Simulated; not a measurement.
# Charge state +1 of Y_Mg in MgF2 (P4_2/mnm), part 2 of 2

Aim: the structure, spin and electronic states of Y_Mg in MgF2 (P4_2/mnm) with charge +1. The model is a cell of 72 host atoms with 1 Mg taken out and 1 Y put in.

Plane-wave PAW DFT, PBEsol; relaxation and single points of a defect supercell at fixed charge in a uniform background.

So far: The starting structure; Geometry, PBEsol.

### Step 3. Levels and charges at this geometry

Level of this step: plane-wave PAW DFT, PBEsol; single point of a charged defect supercell on the structure relaxed with PBEsol; PAW set soft_1.

Defect states can disperse in a cell of this size, so the energy is taken again at a 2×2×2 shifted mesh, on the relaxed structure. This run also reports how far each state near the gap is spread.

The sampling is now a 2×2×2 shifted mesh.

qp1.point/input.yaml reads:

```yaml
crystal:
  checkpoint: "../qp1.relax.run"
  host: checkpoint
total_charge: 1
basis:
  ecutwfc: 420
  xc_grid: 2
hamiltonian:
  xc: pbesol
  pseudopotentials: { kind: paw, paw: { folder: soft_1 }, xc_functional: pbe }
kpoints:
  mp_grid: { grid: [2, 2, 2], shift: [0.5, 0.5, 0.5] }
scf:
  occupations: { method: fermi_dirac, width: 0.01 }
  max_iter: 60
output:
  forces: true
  eigenvalues: true
  charged_corrections:
    epsilon: [2.03, 2.03, 2.06]
    static_epsilon: [5.73, 5.73, 4.84]
    defect_position: [0.5, 0.5, 0.666667]
  eigenstates: { localisation: true }
  populations: true
  band_densities: [{ bands: [v1, v1] }, { bands: [c1, c1] }]
  write_density: true
  write_potential: true
  volumetric_format: npy
checkpoint:
  read: "../qp1.relax.run"
  write: "../qp1.point.run"
  compress: false
  write_wavefunctions: false
  write_every: 100000
```

On the command line:

```console
$ dft run input.yaml --threads 4 --pin off --max-ram 7536MiB --backend cpu --events-out ev --progress --plain --runs-dir out
```

Numbers of over 12 decimals in the logs are rounded to 6 here.

What it wrote:

```text
[...]
crystal.checkpoint: the structure is that of <dir>, a `relax` run, at its step 6: its result, under pbesol at a charge of 1 e; 72 atoms read, 0 with a starting moment; crystal.structure_sha256 for this input is
[...]
Crystal: 72 atoms, lattice volume = 791.292 Å³
Basis set: ecut = 420 eV, 15483 PW (Γ), exchange–correlation on 128×128×128 points (8 copies of the dense FFT grid, shifted against one another)
Bands: 360, of which v1, the nominal top of the filled ones, is band 288 counted from 1 (287 counted from 0)
Symmetry: 1 space group operations
[...]
k-points: 4 of 8 (time reversal used)
[...]
SCF iter   3: F=-86321.696409 eV  HF=-86321.696409 eV  |F-HF|=3.57e-9  |Δ(HF+E_count)|=   5.10e-7  Δρ=2.59e-6  dr2=2.41e-8  ethr=1.74e-11  ⟨swp⟩=10.5  Hψ=9199  notcnv=0
SCF 1 converged in 3 iterations: F = -86321.696409 eV  dr2 = 2.41e-8
[...]
SCF converged after 3 iterations
Free energy (F): -86321.696409 eV
[...]
Internal energy: -86321.696409 eV  (E = F + TS)
E sigma→0 (E₀):  -86321.696409 eV
Fermi energy:    6.138072 eV
[...]
--- Forces (eV/Å), atoms counted from 1 ---
  atom   1  Mg    -0.00156990    -0.00150292     0.00010341
  atom   2  Mg    -0.00007210     0.00011805     0.00045998
  [... 12 atoms left out ...]
  atom  15  F      0.00020377     0.00124072    -0.00025349
  [... 12 atoms left out ...]
  atom  28  F      0.00167892    -0.00200827    -0.00020884
  [... 5 atoms left out ...]
  atom  34  F      0.00174660    -0.00208327     0.00097820
  atom  35  F     -0.00092418     0.00009972    -0.00014214
  [... 12 atoms left out ...]
  atom  48  F     -0.00214552     0.00273986     0.00000527
  [... 5 atoms left out ...]
  atom  54  F     -0.00244981     0.00257451     0.00025675
  [... 1 atom left out ...]
  atom  56  Mg    -0.00071160     0.00031234     0.00764425
  [... 5 atoms left out ...]
  atom  62  Mg    -0.00033165     0.00015311    -0.00786926
  [... 5 atoms left out ...]
  atom  68  Y      0.00290405    -0.00234922    -0.00032302
  [... 2 atoms left out ...]
  atom  71  F     -0.00136752     0.00008707     0.00016546
  [... 1 atom left out ...]
  max |Σ_I F_I| component: 2.41e-5 eV/Å
[...]
F Makov-Payne    = n/a  (the rows are of the electrons' constant alone; dft place-levels tells what screens the charge)
[...]
--- Band table (eV) ---
[...]
[... further k-points left out ...]
--- Löwdin populations: 72 sites ---
  site symbol       q [e]
     0     Mg      8.3423
     1     Mg      8.3413
  [... 12 atoms left out ...]
    14      F      7.6039
  [... 12 atoms left out ...]
    27      F      7.6082
  [... 5 atoms left out ...]
    33      F      7.6082
    34      F      7.7653
  [... 12 atoms left out ...]
    47      F      7.6090
  [... 5 atoms left out ...]
    53      F      7.6090
  [... 1 atom left out ...]
    55     Mg      8.3346
  [... 5 atoms left out ...]
    61     Mg      8.3346
  [... 5 atoms left out ...]
    67      Y      9.6591
  [... 2 atoms left out ...]
    70      F      7.6040
  [... 1 atom left out ...]
  spilling = 0.004160 (of n_electrons = 576.000000)
--- Band densities, each state counted as filled ---
  window                                       electrons  max residual (eV)  cut levels
  bands: [v1, v1]                               2.000000            9.5e-10           0
  bands: [c1, c1]                               2.000000             2.0e-4           0
```

Run time: 77 s. Hardware: 4 threads of Arm Neoverse V2, shared host; peak memory 4.9 GiB; 5.1 min of CPU time.

Under PBEsol at a 2×2×2 shifted mesh the largest force component on this structure is 0.01 eV/Å.

States next to the filling edge at the first k-point, on the run's own zero (eigenstates.tsv). The participation number counts the atoms that a state is spread over, of 72; bands count from 0.

| spin | band | energy (eV) | occupation | participation | largest share on | share |
| --- | --- | --- | --- | --- | --- | --- |
| both | 282 | 2.144 | 2.00 | 26.2 | F18 | 0.05 |
| both | 283 | 2.163 | 2.00 | 30.2 | F24 | 0.06 |
| both | 284 | 2.210 | 2.00 | 33.3 | F17 | 0.05 |
| both | 285 | 2.238 | 2.00 | 21.5 | F60 | 0.08 |
| both | 286 | 2.285 | 2.00 | 19.0 | F58 | 0.07 |
| both | 287 | 2.446 | 2.00 | 33.7 | F4 | 0.05 |
| both | 288 | 9.824 | 0.00 | 6.8 | Y68 | 0.37 |
| both | 289 | 10.139 | 0.00 | 12.4 | Y68 | 0.26 |
| both | 290 | 10.274 | 0.00 | 2.3 | Y68 | 0.64 |
| both | 291 | 10.284 | 0.00 | 2.5 | Y68 | 0.61 |
| both | 292 | 11.228 | 0.00 | 54.8 | F15 | 0.03 |

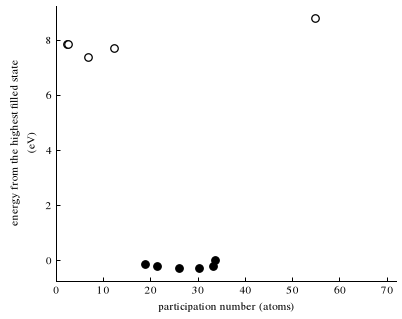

States next to the filling edge at the first k-point: energy against spread. Filled marks are occupied, open marks empty.

Under PBEsol at the first k-point of a 2×2×2 shifted mesh, the highest filled state is spread over 34 of 72 atoms, and the lowest empty one, 7.38 eV above it, is spread over 7 of 72 atoms.

Valence electrons by atom (Löwdin), nearest atoms first, with the excess over far atoms of the same element, which can also hold differences between inequivalent host sites (the log counts sites from 0):

| atom | distance from the centre (Å) | electrons | excess |
| --- | --- | --- | --- |
| Y68 | 0.01 | 9.659 | - |
| F15 | 2.12 | 7.604 | -0.171 |
| F71 | 2.13 | 7.604 | -0.171 |
| F54 | 2.14 | 7.609 | -0.166 |
| F48 | 2.14 | 7.609 | -0.166 |
| F34 | 2.15 | 7.608 | -0.166 |
| F28 | 2.15 | 7.608 | -0.166 |
| Mg56 | 3.15 | 8.335 | -0.007 |

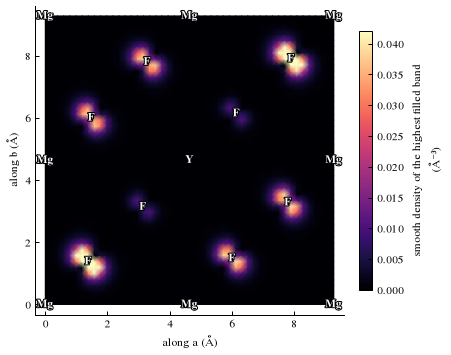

Smooth density of the highest filled band in the ab plane at fractional z = 0.667, through the centre, with atoms of Mg and F and Y within 0.45 Å of it.

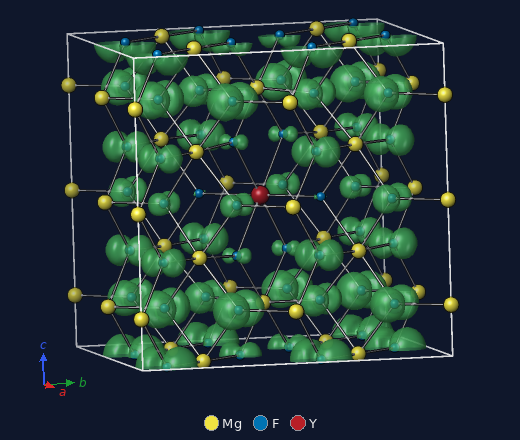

Surface of smooth density of the highest filled band = 0.011 Å⁻³, which holds about 70 % of the integral of its size.

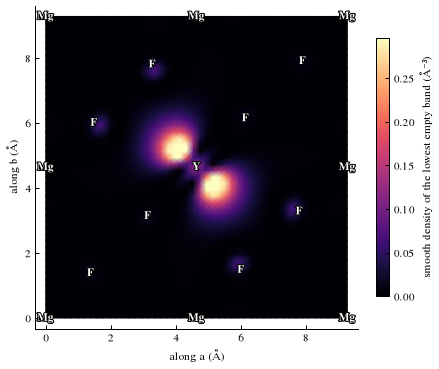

Smooth density of the lowest empty band in the ab plane at fractional z = 0.667, through the centre, with atoms of Mg and F and Y within 0.45 Å of it.

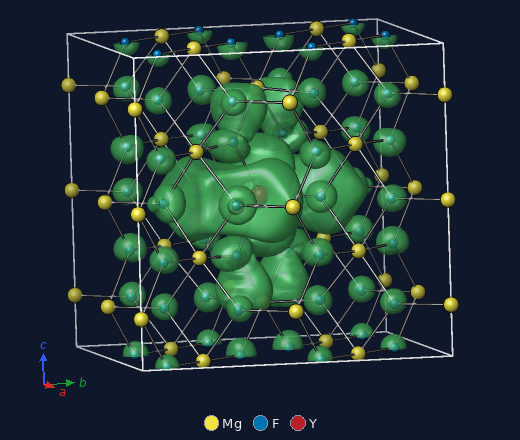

Surface of smooth density of the lowest empty band = 0.0029 Å⁻³, which holds about 70 % of the integral of its size.

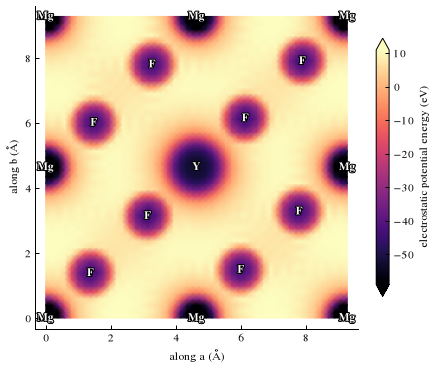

Electrostatic potential energy in the ab plane at fractional z = 0.667, through the centre, with atoms of Mg and F and Y within 0.45 Å of it. With pseudopotentials it is smooth inside the atoms' cores, unlike the true potential.

From the caveats of place-levels on the PBEsol run of this state at a 2×2×2 shifted mesh, each cut to its opening words:

- charge +1: it parts from the run at its places by a charge that spreads by about 2.8 Å along one vector (1.6 Å or more is wide), by its potential at epsilon [2.03, 2.03, [...]
- charge +1: its alignment with the host at atomic sites is doubtful: the mean over the far sites moves by +0.0692 eV from their farther parts to their nearer, more than [...]
- charge +1: its displacements don't fall off away from the defect: farther atoms stand 0.025 Å off the host's places

### Step 4. Outcome

```json
{
  "charge": "+1",
  "total moment": "none, the run has no spin polarisation",
  "energy gained in the first finished relaxation of this state as set up": "2.71 eV, from the randomly displaced start",
  "largest displacement from the ideal sites": "0.16 Å",
  "neighbours of Y68": "F 2.13, F 2.13, F 2.15, F 2.15, F 2.15, F 2.15 Å",
  "move of Y68 off its site": "0.01 Å",
  "highest filled state at the first k-point": "spread over 34 of 72 atoms",
  "lowest empty state at the first k-point": "7.38 eV above it, spread over 7 of 72 atoms"
}
```

What this shows: At charge +1 the cell relaxes by 2.71 eV from its start (a figure that depends in part on that start) in its first finished relaxation; after the last one (PBEsol) atoms stand up to 0.16 Å from the ideal sites; at the first k-point the highest filled state is spread over 34 of 72 atoms and the lowest empty one lies 7.38 eV above it. place-levels (PBEsol) holds charge +1 at 0 μB, and puts (+1/0) at 6.90 eV above the valence top, with a gap of 6.89 eV. The energy fell by 2.705 eV from the randomly displaced start; against the sites as typed, F28 ends farthest off, by 0.16 Å, once the mean shift is taken out. Against a neutral run at the same places, place-levels reads the difference in charge as wide (2.79 Å where it is widest against the cell, wide from 1.61 Å); the carrier so read can be that of either run. Keep in mind: PBEsol makes the gap too small and tends to spread out bound carriers.

[Logs are printed without paths, hosts, clocks, repeated set-up lines and the standing remarks that a program may print on its own settings, such as how far it seeks lower states.]

[Hosts, paths, dates, database ids (printed as entryN), source tags and the programs' standing remarks are cut or masked in the printed files.]

[A defect's name tells the site on which it was built; relaxed atoms can leave that site.]

[For some hosts the program warned that the k-mesh of the response run may be too coarse for force constants and the static dielectric constant; such warnings are not shown here.]
